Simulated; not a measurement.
# Mer-FeBr3(NCMe)3 (C6H9Br3FeN3): removing and adding an electron

What does removing or adding an electron cost or gain for mer-FeBr3(NCMe)3 (C6H9Br3FeN3)? Each charged state is run at several levels.

The runs use an electronic-structure code, Gaussian basis; as each input shows.

Plan: charge +1 singlet, at the geometry of the doublet (PBE0-D4/def2-TZVP, PBE-D4/def2-TZVP, r2SCAN-D4/def2-TZVP, CAM-B3LYP-D4/def2-TZVP, r2SCANh-D4/def2-TZVP, B3LYP-D4/def2-TZVP, LC-ωPBE(0.10)/def2-SVP, LC-ωPBE(0.15)/def2-SVP, LC-ωPBE(0.20)/def2-SVP, LC-ωPBE(0.30)/def2-SVP); charge -1 singlet, at the geometry of the doublet (PBE0-D4/def2-TZVP, PBE-D4/def2-TZVP, r2SCAN-D4/def2-TZVP, CAM-B3LYP-D4/def2-TZVP, r2SCANh-D4/def2-TZVP, B3LYP-D4/def2-TZVP, LC-ωPBE(0.10)/def2-SVP, LC-ωPBE(0.15)/def2-SVP, LC-ωPBE(0.20)/def2-SVP, LC-ωPBE(0.30)/def2-SVP); charge +1 triplet, at the geometry of the doublet (PBE0-D4/def2-TZVP, PBE-D4/def2-TZVP, r2SCAN-D4/def2-TZVP); charge -1 triplet, at the geometry of the doublet (PBE0-D4/def2-TZVP, PBE-D4/def2-TZVP, r2SCAN-D4/def2-TZVP); the starting doublet's energies come from earlier runs.

### Step 1. The relaxed structure

The geometry is that of the doublet, from an earlier relaxation (PBE-D4/def2-SVP).

22 atoms, charge 0, spin multiplicity 2.

Atoms are counted from 1 here; the program's logs count them from 0.

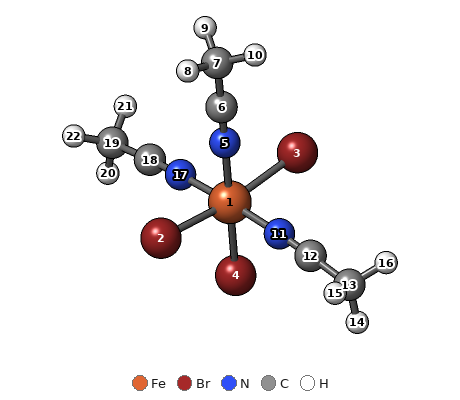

The geometry (iron orange, bromine red, nitrogen blue, carbon grey, hydrogen white); atoms are numbered from 1 in the order of the file.

Formally the metal is d5. No spin-orbit coupling is included.

### Step 2. Charge +1 singlet at the fixed geometry, PBE0-D4/def2-TZVP

in.yaml reads:

```yaml
crystal:
  periodic: [false, false, false]
  atoms:
    - {symbol: Fe, position_ang: [0.845996, -0.003227, 0.000187]}
    - {symbol: Br, position_ang: [0.594674, -0.013047, 2.412789]}
    - {symbol: Br, position_ang: [0.655913, 0.008519, -2.416112]}
    - {symbol: Br, position_ang: [3.221433, -0.011904, 0.032116]}
    - {symbol: N, position_ang: [-1.090925, 0.003708, -0.018897]}
    - {symbol: C, position_ang: [-2.256806, 0.008056, -0.019642]}
    - {symbol: C, position_ang: [-3.707356, 0.014250, -0.008504]}
    - {symbol: H, position_ang: [-4.082703, 0.051070, 1.034287]}
    - {symbol: H, position_ang: [-4.100919, -0.900698, -0.495293]}
    - {symbol: H, position_ang: [-4.094076, 0.896784, -0.556764]}
    - {symbol: N, position_ang: [0.918585, 1.853712, 0.010321]}
    - {symbol: C, position_ang: [1.037477, 3.013984, 0.018814]}
    - {symbol: C, position_ang: [1.239420, 4.450756, 0.030818]}
    - {symbol: H, position_ang: [2.325512, 4.674582, 0.071981]}
    - {symbol: H, position_ang: [0.754516, 4.906937, 0.917427]}
    - {symbol: H, position_ang: [0.821706, 4.912075, -0.886777]}
    - {symbol: N, position_ang: [0.905114, -1.860609, -0.008321]}
    - {symbol: C, position_ang: [1.015130, -3.021766, -0.014834]}
    - {symbol: C, position_ang: [1.205727, -4.460093, -0.024074]}
    - {symbol: H, position_ang: [2.289469, -4.693372, 0.025673]}
    - {symbol: H, position_ang: [0.795031, -4.902406, -0.954190]}
    - {symbol: H, position_ang: [0.707070, -4.927322, 0.848974]}
basis:
  gaussian: {orbitals: def2-TZVP, fitting: {mean_field: def2-universal-jkfit}}
total_charge: 1
hamiltonian: {xc: pbe0, dispersion: d4}
scf: {omitted_lower_state_checks: [starts]}
output: {orbitals: {seedname: orbitals}}
```

On the command line:

```console
$ dft run in.yaml --threads 2 --pin off --events-out ev --progress --plain --max-ram 22528MiB --backend cuda --devices 0, --max-vram 18GiB
```

Standard output, cut to the lines that bear on the results:

```text
Functional definition: PBE0
  name "PBE0"
  cite "Adamo & Barone, J. Chem. Phys. 110, 6158 (1999) doi:10.1063/1.478522"
  cite "Perdew, Burke & Ernzerhof, Phys. Rev. Lett. 77, 3865 (1996) doi:10.1103/PhysRevLett.77.3865"
  parent pbe
[...]
1905 factors; integrals over basis functions are off by at most 4.3e-1 eV
[...]
mean field -255319.95944213 eV, -9382.8354474141 hartree, gradient 1.7e-6 eV, S^2 0.000000; 0 other end points of the search recorded, 0 dependent functions left out
reference -255319.95949393 eV, -9382.8354493177 hartree; 98, 98 occupied and 424, 424 virtual orbitals, 1905 factors
Total energy: -255320.72034072 eV, -9382.8634099215 hartree
Checks for a lower state left out: starts
```

Wall time 4 s (1 × H100 (card shared with other runs) with 2 threads of AMD EPYC 7R13, shared host); peak host memory 1.1 GiB.

HOMO -10.62 eV, LUMO -9.03 eV.

### Step 3. Charge +1 singlet at the fixed geometry, PBE-D4/def2-TZVP

start.molden holds the orbitals of an earlier run on this state, given as this run's starting guess.

in.yaml, as its differences from that of step 2:

```diff
@@ -26,5 +26,5 @@
 basis:
-  gaussian: {orbitals: def2-TZVP, fitting: {mean_field: def2-universal-jkfit}}
+  gaussian: {orbitals: def2-TZVP, fitting: {mean_field: def2-universal-jkfit}, initial_orbitals: start.molden}
 total_charge: 1
-hamiltonian: {xc: pbe0, dispersion: d4}
+hamiltonian: {xc: pbe, dispersion: d4}
 scf: {omitted_lower_state_checks: [starts]}
```

Launched as before.

Standard output, cut to the lines that bear on the results:

```text
Functional definition: PBE
  name "PBE"
  cite "Perdew, Burke & Ernzerhof, Phys. Rev. Lett. 77, 3865 (1996) doi:10.1103/PhysRevLett.77.3865"
  parent pbe
[...]
1905 factors; integrals over basis functions are off by at most 4.3e-1 eV
[...]
mean field -255314.33468522 eV, -9382.6287414100 hartree, gradient 2.1e-6 eV, S^2 0.000000; 0 other end points of the search recorded, 0 dependent functions left out
reference -255314.33475342 eV, -9382.6287439165 hartree; 98, 98 occupied and 424, 424 virtual orbitals, 1905 factors
Total energy: -255315.20087270 eV, -9382.6605732128 hartree
Checks for a lower state left out: starts
```

Run time: 2.8 s. Hardware: 1 × H100 (card shared with other runs) with 2 threads of AMD EPYC 7R13, shared host; peak host memory 1 GiB.

Report: HOMO -9.24 eV, LUMO -9.59 eV. Doubts: an empty level lies below a filled one.

### Step 4. Charge +1 singlet at the fixed geometry, r2SCAN-D4/def2-TZVP

in.yaml, as its differences from that of step 3:

```diff
@@ -28,3 +28,3 @@
 total_charge: 1
-hamiltonian: {xc: pbe, dispersion: d4}
+hamiltonian: {xc: r2scan, dispersion: d4}
 scf: {omitted_lower_state_checks: [starts]}
```

Launched as before.

Standard output, cut to the lines that bear on the results:

```text
Functional definition: r2SCAN
  name "r2SCAN"
  cite "Furness, Kaplan, Ning, Perdew & Sun, J. Phys. Chem. Lett. 11, 8208 (2020) doi:10.1021/acs.jpclett.0c02405"
  cite "Furness, Kaplan, Ning, Perdew & Sun, J. Phys. Chem. Lett. 11, 9248 (2020) doi:10.1021/acs.jpclett.0c03077"
  parent r2scan
[...]
1905 factors; integrals over basis functions are off by at most 4.3e-1 eV
[...]
mean field -255357.22270465 eV, -9384.2048470536 hartree, gradient 3.0e-6 eV, S^2 0.000000; 0 other end points of the search recorded, 0 dependent functions left out
reference -255357.22272528 eV, -9384.2048478119 hartree; 98, 98 occupied and 424, 424 virtual orbitals, 1905 factors
Total energy: -255357.46198823 eV, -9384.2136405632 hartree
Checks for a lower state left out: starts
```

Run time: 3.4 s. Hardware: 1 × H100 (card shared with other runs) with 2 threads of AMD EPYC 7R13, shared host; peak host memory 1.1 GiB.

From the report: HOMO -9.66 eV, LUMO -9.76 eV. Doubts: an empty level lies below a filled one.

### Step 5. Charge +1 singlet at the fixed geometry, CAM-B3LYP-D4/def2-TZVP

in.yaml, as its differences from that of step 4:

```diff
@@ -28,3 +28,3 @@
 total_charge: 1
-hamiltonian: {xc: r2scan, dispersion: d4}
+hamiltonian: {xc: {name: CAM-B3LYP}, dispersion: d4}
 scf: {omitted_lower_state_checks: [starts]}
```

Same command.

Standard output, cut to the lines that bear on the results:

```text
Functional definition: CAM-B3LYP
  name "CAM-B3LYP"
  cite "Yanai, Tew & Handy, Chem. Phys. Lett. 393, 51 (2004) doi:10.1016/j.cplett.2004.06.011"
  cite "Iikura, Tsuneda, Yanai & Hirao, J. Chem. Phys. 115, 3540 (2001) doi:10.1063/1.1383587"
  cite "Becke, Phys. Rev. A 38, 3098 (1988) doi:10.1103/PhysRevA.38.3098"
  cite "Lee, Yang & Parr, Phys. Rev. B 37, 785 (1988) doi:10.1103/PhysRevB.37.785"
[...]
1905 factors; integrals over basis functions are off by at most 4.3e-1 eV
1905 factors; integrals over basis functions are off by at most 1.3e-6 eV
[...]
mean field -255369.77148276 eV, -9384.6660061434 hartree, gradient 7.8e-6 eV, S^2 0.000000; 0 other end points of the search recorded, 0 dependent functions left out
reference -255369.77170230 eV, -9384.6660142112 hartree; 98, 98 occupied and 424, 424 virtual orbitals, 1905 factors
Total energy: -255370.56773338 eV, -9384.6952678139 hartree
Checks for a lower state left out: starts
```

Run time: 4.7 s. Hardware: 1 × H100 (card shared with other runs) with 2 threads of AMD EPYC 7R13, shared host; peak host memory 1.1 GiB.

Report: HOMO -11.79 eV, LUMO -8.11 eV.

### Step 6. Charge +1 singlet at the fixed geometry, r2SCANh-D4/def2-TZVP

in.yaml, as its differences from that of step 5:

```diff
@@ -28,3 +28,3 @@
 total_charge: 1
-hamiltonian: {xc: {name: CAM-B3LYP}, dispersion: d4}
+hamiltonian: {xc: {name: r2SCANh}, dispersion: d4}
 scf: {omitted_lower_state_checks: [starts]}
```

The command is unchanged.

Standard output, cut to the lines that bear on the results:

```text
Functional definition: r2SCANh
  name "r2SCANh"
  cite "Bursch, Neugebauer, Ehlert & Grimme, J. Chem. Phys. 156, 134105 (2022) doi:10.1063/5.0086040"
  cite "Furness, Kaplan, Ning, Perdew & Sun, J. Phys. Chem. Lett. 11, 8208 (2020) doi:10.1021/acs.jpclett.0c02405"
  cite "Furness, Kaplan, Ning, Perdew & Sun, J. Phys. Chem. Lett. 11, 9248 (2020) doi:10.1021/acs.jpclett.0c03077"
  parent r2scan
[...]
1905 factors; integrals over basis functions are off by at most 4.3e-1 eV
[...]
mean field -255355.19287498 eV, -9384.1302521893 hartree, gradient 8.9e-6 eV, S^2 0.000000; 0 other end points of the search recorded, 0 dependent functions left out
reference -255355.19289395 eV, -9384.1302528863 hartree; 98, 98 occupied and 424, 424 virtual orbitals, 1905 factors
Total energy: -255355.45271303 eV, -9384.1398010613 hartree
Checks for a lower state left out: starts
```

It took 3.7 s on 1 × H100 (card shared with other runs) with 2 threads of AMD EPYC 7R13, shared host; peak host memory 1.1 GiB.

Report: HOMO -10.25 eV, LUMO -9.52 eV.

### Step 7. Charge +1 singlet at the fixed geometry, B3LYP-D4/def2-TZVP

in.yaml, as its differences from that of step 6:

```diff
@@ -28,3 +28,3 @@
 total_charge: 1
-hamiltonian: {xc: {name: r2SCANh}, dispersion: d4}
+hamiltonian: {xc: {name: B3LYP}, dispersion: d4}
 scf: {omitted_lower_state_checks: [starts]}
```

The command is unchanged.

Standard output, cut to the lines that bear on the results:

```text
Functional definition: B3LYP
  name "B3LYP"
  cite "Stephens, Devlin, Chabalowski & Frisch, J. Phys. Chem. 98, 11623 (1994) doi:10.1021/j100096a001"
  cite "Becke, Phys. Rev. A 38, 3098 (1988) doi:10.1103/PhysRevA.38.3098"
  cite "Lee, Yang & Parr, Phys. Rev. B 37, 785 (1988) doi:10.1103/PhysRevB.37.785"
  cite "Vosko, Wilk & Nusair, Can. J. Phys. 58, 1200 (1980) doi:10.1139/p80-159"
[...]
1905 factors; integrals over basis functions are off by at most 4.3e-1 eV
[...]
mean field -255367.32554986 eV, -9384.5761197673 hartree, gradient 5.2e-6 eV, S^2 0.000000; 0 other end points of the search recorded, 0 dependent functions left out
reference -255367.32600039 eV, -9384.5761363239 hartree; 98, 98 occupied and 424, 424 virtual orbitals, 1905 factors
Total energy: -255368.71683209 eV, -9384.6272484461 hartree
Checks for a lower state left out: starts
```

It took 3.6 s on 1 × H100 (card shared with other runs) with 2 threads of AMD EPYC 7R13, shared host; peak host memory 1.1 GiB.

From the report: HOMO -10.42 eV, LUMO -9.17 eV.

### Step 8. Charge +1 singlet at the fixed geometry, LC-ωPBE(0.10)/def2-SVP

in.yaml, as its differences from that of step 7:

```diff
@@ -26,5 +26,5 @@
 basis:
-  gaussian: {orbitals: def2-TZVP, fitting: {mean_field: def2-universal-jkfit}, initial_orbitals: start.molden}
+  gaussian: {orbitals: def2-SVP, initial_orbitals: start.molden}
 total_charge: 1
-hamiltonian: {xc: {name: B3LYP}, dispersion: d4}
+hamiltonian: {xc: {name: LC-wPBE, parameters: {omega: 0.1/bohr}}}
 scf: {omitted_lower_state_checks: [starts]}
```

The command is unchanged.

Standard output, cut to the lines that bear on the results:

```text
Functional definition: LC-wPBE
  name "LC-wPBE"
  cite "Vydrov & Scuseria, J. Chem. Phys. 125, 234109 (2006) doi:10.1063/1.2409292"
  cite "Heyd & Scuseria, J. Chem. Phys. 120, 7274 (2004) doi:10.1063/1.1668634"
  cite "Ernzerhof & Perdew, J. Chem. Phys. 109, 3313 (1998) doi:10.1063/1.476928"
  cite "Perdew, Burke & Ernzerhof, Phys. Rev. Lett. 77, 3865 (1996) doi:10.1103/PhysRevLett.77.3865"
  parent pbe
[...]
  with omega = 0.1/bohr from the input
[...]
3401 factors; their error is unknown
170 factors; integrals over basis functions are off by at most 3.3e-7 eV
[...]
mean field -255273.41139567 eV, -9381.1248382578 hartree, gradient 9.4e-6 eV, S^2 0.000000; 0 other end points of the search recorded, 0 dependent functions left out
reference -255273.41139588 eV, -9381.1248382658 hartree; 98, 98 occupied and 200, 200 virtual orbitals, 3401 factors
Total energy: -255273.41139588 eV, -9381.1248382658 hartree
Checks for a lower state left out: starts
```

It took 4.4 s on 1 × H100 (card shared with other runs) with 2 threads of AMD EPYC 7R13, shared host; peak host memory 1.1 GiB.

Report: HOMO -10.60 eV, LUMO -8.16 eV.

### Step 9. Charge +1 singlet at the fixed geometry, LC-ωPBE(0.15)/def2-SVP

in.yaml, as its differences from that of step 8:

```diff
@@ -28,3 +28,3 @@
 total_charge: 1
-hamiltonian: {xc: {name: LC-wPBE, parameters: {omega: 0.1/bohr}}}
+hamiltonian: {xc: {name: LC-wPBE, parameters: {omega: 0.15/bohr}}}
 scf: {omitted_lower_state_checks: [starts]}
```

Launched as before.

Standard output, cut to the lines that bear on the results:

```text
Functional definition: LC-wPBE
  name "LC-wPBE"
  cite "Vydrov & Scuseria, J. Chem. Phys. 125, 234109 (2006) doi:10.1063/1.2409292"
  cite "Heyd & Scuseria, J. Chem. Phys. 120, 7274 (2004) doi:10.1063/1.1668634"
  cite "Ernzerhof & Perdew, J. Chem. Phys. 109, 3313 (1998) doi:10.1063/1.476928"
  cite "Perdew, Burke & Ernzerhof, Phys. Rev. Lett. 77, 3865 (1996) doi:10.1103/PhysRevLett.77.3865"
  parent pbe
[...]
  with omega = 0.15/bohr from the input
[...]
3401 factors; their error is unknown
337 factors; integrals over basis functions are off by at most 1.4e-6 eV
[...]
mean field -255274.24530217 eV, -9381.1554837566 hartree, gradient 6.2e-6 eV, S^2 0.000000; 0 other end points of the search recorded, 0 dependent functions left out
reference -255274.24530226 eV, -9381.1554837600 hartree; 98, 98 occupied and 200, 200 virtual orbitals, 3401 factors
Total energy: -255274.24530226 eV, -9381.1554837600 hartree
Checks for a lower state left out: starts
```

Wall time 4.4 s (1 × H100 (card shared with other runs) with 2 threads of AMD EPYC 7R13, shared host); peak host memory 1 GiB.

From the report: HOMO -11.27 eV, LUMO -7.79 eV.

### Step 10. Charge +1 singlet at the fixed geometry, LC-ωPBE(0.20)/def2-SVP

in.yaml, as its differences from that of step 9:

```diff
@@ -28,3 +28,3 @@
 total_charge: 1
-hamiltonian: {xc: {name: LC-wPBE, parameters: {omega: 0.15/bohr}}}
+hamiltonian: {xc: {name: LC-wPBE, parameters: {omega: 0.2/bohr}}}
 scf: {omitted_lower_state_checks: [starts]}
```

Launched as before.

Standard output, cut to the lines that bear on the results:

```text
Functional definition: LC-wPBE
  name "LC-wPBE"
  cite "Vydrov & Scuseria, J. Chem. Phys. 125, 234109 (2006) doi:10.1063/1.2409292"
  cite "Heyd & Scuseria, J. Chem. Phys. 120, 7274 (2004) doi:10.1063/1.1668634"
  cite "Ernzerhof & Perdew, J. Chem. Phys. 109, 3313 (1998) doi:10.1063/1.476928"
  cite "Perdew, Burke & Ernzerhof, Phys. Rev. Lett. 77, 3865 (1996) doi:10.1103/PhysRevLett.77.3865"
  parent pbe
[...]
  with omega = 0.2/bohr from the input
[...]
3401 factors; their error is unknown
410 factors; integrals over basis functions are off by at most 4.7e-6 eV
[...]
mean field -255275.17693870 eV, -9381.1897207675 hartree, gradient 6.8e-6 eV, S^2 0.000000; 0 other end points of the search recorded, 0 dependent functions left out
reference -255275.17693874 eV, -9381.1897207693 hartree; 98, 98 occupied and 200, 200 virtual orbitals, 3401 factors
Total energy: -255275.17693874 eV, -9381.1897207693 hartree
Checks for a lower state left out: starts
```

Run time: 8.5 s. Hardware: 1 × H100 (card shared with other runs) with 2 threads of AMD EPYC 7R13, shared host; peak host memory 1 GiB.

From the report: HOMO -11.87 eV, LUMO -7.57 eV.

(Part 1 of 3 ends here.)
